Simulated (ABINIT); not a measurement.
**Geometry relaxation, with input and output: Ta2C (part 1 of 3)**

- system: Ta2C (P-3m1, 3 atoms in the cell)
- method: Kohn-Sham DFT of a periodic cell, PBEsol, JTH PAW PBE v2.0, no spin polarisation (ABINIT 10.8.3)

The structure derives from an entry of the Crystallography Open Database.

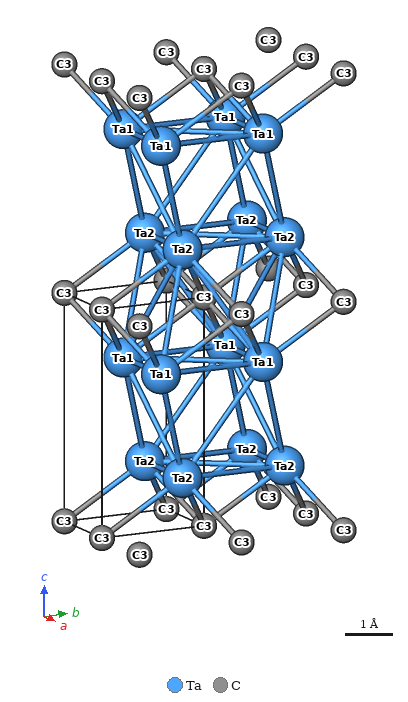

Fig. 1: The input geometry (ball-and-stick view of the cell of the calculation, repeated 2 × 2 × 2, seen slightly off an axis; atoms are numbered from 1 in the order of the input). An atom can appear more than once, as a periodic image.

The input
```
pp_dirpath "./"
pseudos "Ta.GGA_PBE-JTH.xml, C.GGA_PBE-JTH.xml"

acell 3.1059 3.1059 4.9464 Angstrom
rprim
     1.0000000000     0.0000000000     0.0000000000
    -0.5000000000     0.8660254038     0.0000000000
     0.0000000000     0.0000000000     1.0000000000
ntypat 2
znucl 73 6
natom 3
typat 1 1 2
xred
     0.6666666667     0.3333333333     0.7479900000
     0.3333333333     0.6666666667     0.2520100000
     0.0000000000     0.0000000000     0.0000000000
chkprim 0
chksymtnons 0
tolsym 1.0e-6

ecut 19.0
pawecutdg 38.0
pawxcdev 0
pawovlp -1

kptopt 1
ngkpt 10 10 6
nshiftk 1
shiftk 0.0 0.0 0.0

ixc -116133

nband 19
occopt 3
tsmear 0.05 eV

nstep 100
tolvrs 1.0e-9

iomode 3
prtwf 0
prtden 0
prteig 0
prtebands 0
enunit 2

ionmov 2
ntime 60
tolmxf 0.0005
optcell 2
dilatmx 1.08
ecutsm 0.5
```

Hardware: 1 thread of Arm Neoverse V1, 24 GiB of memory available, shared host.

Launch command:
```bash
abinit run.abi > log 2>&1
```

What the program printed
```
.Version 10.8.3 of ABINIT
 Symmetries : space group P-3 m 1 (#164); Bravais hP (primitive hexag.)
================================================================================
 Values of the parameters that define the memory need of the present run
     intxc =       0    ionmov =       2      iscf =      17    lmnmax =      18
     lnmax =       6     mgfft =      40  mpssoang =       3    mqgrid =    3001
     natom =       3  nloc_mem =       2    nspden =       1   nspinor =       1
    nsppol =       1      nsym =      12    n1xccc =       1    ntypat =       2
    occopt =       3   xclevel =       2
       mpw =        1402          nfft =       29160          nkpt =          72
 PAW method is used; the additional fine FFT grid is defined by:
   mgfftf=        60    nfftf =     77760
================================================================================
================================================================================

--------------------------------------------------------------------------------
------------- Echo of variables that govern the present computation ------------
--------------------------------------------------------------------------------
 -outvars: echo values of preprocessed input variables --------
            acell      5.8693003745E+00  5.8693003745E+00  9.3473413092E+00 Bohr
              amu      1.80947900E+02  1.20110000E+01
          chkprim           0
      chksymtnons           0
          dilatmx      1.08000000E+00
             ecut      1.90000000E+01 Hartree
           ecutsm      5.00000000E-01 Hartree
           enunit           2
           ionmov           2
                       outvar_i_n : Printing only first  50 k-points.
              ixc     -116133
                       outvar_i_n : Printing only first  50 k-points.
         kptrlatt       10    0    0      0   10    0      0    0    6
          kptrlen      5.60840479E+01
            natom           3
            nband          19
            ngfft          27      27      40
          ngfftdg          36      36      60
             nkpt          72
            nstep         100
             nsym          12
            ntime          60
           ntypat           2
                       prtocc : prtvol=0, do not print more k-points.
           occopt           3
          optcell           2
        pawecutdg      3.80000000E+01 Hartree
          pawovlp     -1.0000000000E+00
         pawxcdev           0
           prtden           0
        prtebands           0
           prteig           0
            prtwf           0
            rprim      1.0000000000E+00  0.0000000000E+00  0.0000000000E+00
                      -5.0000000000E-01  8.6602540380E-01  0.0000000000E+00
                       0.0000000000E+00  0.0000000000E+00  1.0000000000E+00
          spgroup         164
           tolmxf      5.00000000E-04
           tolsym      1.00000000E-06
           tolvrs      1.00000000E-09
           tsmear      1.83746611E-03 Hartree
            typat      1  1  2
           useylm           1
                       outvars : Printing only first  50 k-points.
           xangst      1.5529500000E+00  8.9659610055E-01  3.6998577360E+00
                      -3.3163956572E-16  1.7931922011E+00  1.2465422640E+00
                       0.0000000000E+00  0.0000000000E+00  0.0000000000E+00
            xcart      2.9346501872E+00  1.6943210756E+00  6.9917178259E+00
                      -6.2670795173E-16  3.3886421512E+00  2.3556234833E+00
                       0.0000000000E+00  0.0000000000E+00  0.0000000000E+00
             xred      6.6666666667E-01  3.3333333333E-01  7.4799000000E-01
                       3.3333333333E-01  6.6666666667E-01  2.5201000000E-01
                       0.0000000000E+00  0.0000000000E+00  0.0000000000E+00
            znucl       73.00000    6.00000

================================================================================

 chkinp: Checking input parameters for consistency.

================================================================================
== DATASET  1 ==================================================================

--- !DatasetInfo
iteration_state: {dtset: 1, }
dimensions: {natom: 3, nkpt: 72, mband: 19, nsppol: 1, nspinor: 1, nspden: 1, mpw: 1402, }
cutoff_energies: {ecut:  19.0, pawecutdg:  38.0, }
electrons: {nelect:   3.00000000E+01, charge:   0.00000000E+00, occopt:   3.00000000E+00, tsmear:   1.83746611E-03, }
meta: {optdriver: 0, ionmov: 2, optcell: 2, iscf: 17, paral_kgb: 0, }
...

 Real(R)+Recip(G) space primitive vectors, cartesian coordinates (Bohr,Bohr^-1):
 R(1)=  5.8693004  0.0000000  0.0000000  G(1)=  0.1703781  0.0983678  0.0000000
 R(2)= -2.9346502  5.0829632  0.0000000  G(2)=  0.0000000  0.1967356  0.0000000
 R(3)=  0.0000000  0.0000000  9.3473413  G(3)=  0.0000000  0.0000000  0.1069823
 Unit cell volume ucvol=  2.7886333E+02 bohr^3
 Angles (23,13,12)=  9.00000000E+01  9.00000000E+01  1.20000000E+02 degrees

 Coarse grid specifications (used for wave-functions):

 getcut: wavevector=  0.0000  0.0000  0.0000  ngfft=  27  27  40
         ecut(hartree)=     22.162   => boxcut(ratio)=   2.01932

 Fine grid specifications (used for densities):

 getcut: wavevector=  0.0000  0.0000  0.0000  ngfft=  36  36  60
         ecut(hartree)=     44.323   => boxcut(ratio)=   2.04661

--- Pseudopotential description ------------------------------------------------
- pspini: atom type   1  psp file is ./Ta.GGA_PBE-JTH.xml
 Pseudopotential format is: paw10
 basis_size (lnmax)=  6 (lmn_size= 18), orbitals=   0   0   1   1   2   2
 Spheres core radius: rc_sph= 2.41973345
 Shapefunction is SIN type: shapef(r)=[sin(pi*r/rshp)/(pi*r/rshp)]**2
 Radius for shape functions =  2.11065461
 Compensation charge density is not taken into account in XC energy/potential

- pspini: atom type   2  psp file is ./C.GGA_PBE-JTH.xml
 Pseudopotential format is: paw10
 basis_size (lnmax)=  4 (lmn_size=  8), orbitals=   0   0   1   1
 Spheres core radius: rc_sph= 1.50736703
 Shapefunction is SIN type: shapef(r)=[sin(pi*r/rshp)/(pi*r/rshp)]**2
 Radius for shape functions =  1.30052589
 Compensation charge density is not taken into account in XC energy/potential

   4.74577619E+03                                ecore*ucvol(ha*bohr**3)
--------------------------------------------------------------------------------

================================================================================

=== [ionmov= 2] Broyden-Fletcher-Goldfarb-Shanno method (forces)
================================================================================

--- Iteration: ( 1/60) Internal Cycle: (1/1)
--------------------------------------------------------------------------------

---SELF-CONSISTENT-FIELD CONVERGENCE--------------------------------------------

--- !BeginCycle
iteration_state: {dtset: 1, itime: 1, icycle: 1, }
solver: {iscf: 17, nstep: 100, nline: 4, wfoptalg: 10, }
tolerances: {tolvrs: 1.00E-09, }
...

     iter   Etot(hartree)      deltaE(h)  residm     nres2
 ETOT  1  -121.52155675908    -1.215E+02 6.014E+00 4.283E+00
 ETOT  2  -123.87635702160    -2.355E+00 8.195E-02 4.639E+00
 ETOT  3  -123.86274091003     1.362E-02 2.898E-02 1.043E+00
 ETOT  4  -123.86424991401    -1.509E-03 8.469E-03 9.864E-01
 ETOT  5  -123.85968390547     4.566E-03 5.689E-03 1.470E-02
 ETOT  6  -123.86042011733    -7.362E-04 3.016E-03 1.214E-02
 ETOT  7  -123.86040065262     1.946E-05 2.855E-03 1.464E-03
 ETOT  8  -123.86039771741     2.935E-06 3.527E-03 2.929E-04
 ETOT  9  -123.86039713029     5.871E-07 2.308E-03 7.283E-05
 ETOT 10  -123.86039700631     1.240E-07 1.708E-03 1.574E-05
 ETOT 11  -123.86039698621     2.010E-08 6.656E-04 5.113E-06
 ETOT 12  -123.86039697145     1.476E-08 3.608E-04 4.603E-08
 ETOT 13  -123.86039697234    -8.852E-10 5.444E-04 1.369E-08
 ETOT 14  -123.86039697231     2.927E-11 3.908E-04 1.056E-09
 ETOT 15  -123.86039697231     7.105E-13 5.857E-04 4.361E-11

 At SCF step   15       nres2   =  4.36E-11 < tolvrs=  1.00E-09 =>converged.

 Cartesian components of stress tensor (hartree/bohr^3)
  sigma(1 1)=  8.52795018E-05  sigma(3 2)=  0.00000000E+00
  sigma(2 2)=  8.52794996E-05  sigma(3 1)=  0.00000000E+00
  sigma(3 3)=  1.12351121E-04  sigma(2 1)=  0.00000000E+00

--- !ResultsGS
iteration_state: {dtset: 1, itime: 1, icycle: 1, }
comment   : Summary of ground state results
lattice_vectors:
- [  5.8693004,   0.0000000,   0.0000000, ]
- [ -2.9346502,   5.0829632,   0.0000000, ]
- [  0.0000000,   0.0000000,   9.3473413, ]
lattice_lengths: [   5.86930,    5.86930,    9.34734, ]
lattice_angles: [ 90.000,  90.000, 120.000, ] # degrees, (23, 13, 12)
lattice_volume:   2.7886333E+02
convergence: {deltae:  7.105E-13, res2:  4.361E-11, residm:  5.857E-04, diffor: null, }
etotal    :  -1.23860397E+02
entropy   :   0.00000000E+00
fermie    :   9.75823478E-02
cartesian_stress_tensor: # hartree/bohr^3
- [  8.52795018E-05,   0.00000000E+00,   0.00000000E+00, ]
- [  0.00000000E+00,   8.52794996E-05,   0.00000000E+00, ]
- [  0.00000000E+00,   0.00000000E+00,   1.12351121E-04, ]
pressure_GPa:  -2.7745E+00
xred      :
- [  6.6667E-01,   3.3333E-01,   7.4799E-01, Ta]
- [  3.3333E-01,   6.6667E-01,   2.5201E-01, Ta]
- [  0.0000E+00,   0.0000E+00,   0.0000E+00,  C]
cartesian_forces: # hartree/bohr
- [ -1.83507066E-28,  -1.05947854E-28,  -7.97891739E-04, ]
- [  1.83507066E-28,   1.05947854E-28,   7.97891739E-04, ]
- [ -0.00000000E+00,  -0.00000000E+00,  -0.00000000E+00, ]
force_length_stats: {min:   0.00000000E+00, max:   7.97891739E-04, mean:   5.31927826E-04, }
...

 Integrated electronic density in atomic spheres:
 ------------------------------------------------
 Atom  Sphere_radius  Integrated_density
    1        2.41973         10.64051643
    2        2.41973         10.64051643
    3        1.50737          2.50810724

---OUTPUT-----------------------------------------------------------------------

 Cartesian coordinates (xcart) [bohr]
  2.93465018722849E+00  1.69432107560420E+00  6.99171782586122E+00
 -6.26707951727793E-16  3.38864215120840E+00  2.35562348332904E+00
  0.00000000000000E+00  0.00000000000000E+00  0.00000000000000E+00
 Reduced coordinates (xred)
  6.66666666666667E-01  3.33333333333333E-01  7.47990000000000E-01
  3.33333333333333E-01  6.66666666666667E-01  2.52010000000000E-01
  0.00000000000000E+00  0.00000000000000E+00  0.00000000000000E+00
 Cartesian forces (fcart) [Ha/bohr]; max,rms= 7.97892E-04 3.76130E-04 (free atoms)
 -1.83507065671588E-28 -1.05947853761786E-28 -7.97891739335438E-04
  1.83507065671588E-28  1.05947853761786E-28  7.97891739335438E-04
 -0.00000000000000E+00 -0.00000000000000E+00 -0.00000000000000E+00
 Gradient of E wrt nuclear positions in reduced coordinates (gred)
  1.07705808926175E-27 -6.95719902449557E-44  7.45816641535180E-03
 -1.07705808926175E-27  6.95719902449557E-44 -7.45816641535180E-03
  0.00000000000000E+00 -0.00000000000000E+00  0.00000000000000E+00
 Scale of Primitive Cell (acell) [bohr]
  5.86930037445698E+00  5.86930037445698E+00  9.34734130919025E+00
 Real space primitive translations (rprimd) [bohr]
  5.86930037445698E+00  0.00000000000000E+00  0.00000000000000E+00
 -2.93465018722849E+00  5.08296322681260E+00  0.00000000000000E+00
  0.00000000000000E+00  0.00000000000000E+00  9.34734130919025E+00
 Unitary Cell Volume (ucvol) [Bohr^3]=  2.78863327136654E+02
 Angles (23,13,12)= [degrees]
  9.00000000000000E+01  9.00000000000000E+01  1.19999999999554E+02
 Lengths [Bohr]
  5.86930037445698E+00  5.86930037453608E+00  9.34734130919025E+00
 Stress tensor in cartesian coordinates (strten) [Ha/bohr^3]
  8.52795017794589E-05  0.00000000000000E+00  0.00000000000000E+00
  0.00000000000000E+00  8.52794995832018E-05  0.00000000000000E+00
  0.00000000000000E+00  0.00000000000000E+00  1.12351121268929E-04
 Total energy (etotal) [Ha]= -1.23860396972308E+02

--- Iteration: ( 2/60) Internal Cycle: (1/1)
--------------------------------------------------------------------------------

---SELF-CONSISTENT-FIELD CONVERGENCE--------------------------------------------

--- !BeginCycle
iteration_state: {dtset: 1, itime: 2, icycle: 1, }
solver: {iscf: 17, nstep: 100, nline: 4, wfoptalg: 10, }
tolerances: {tolvrs: 1.00E-09, }
...
```
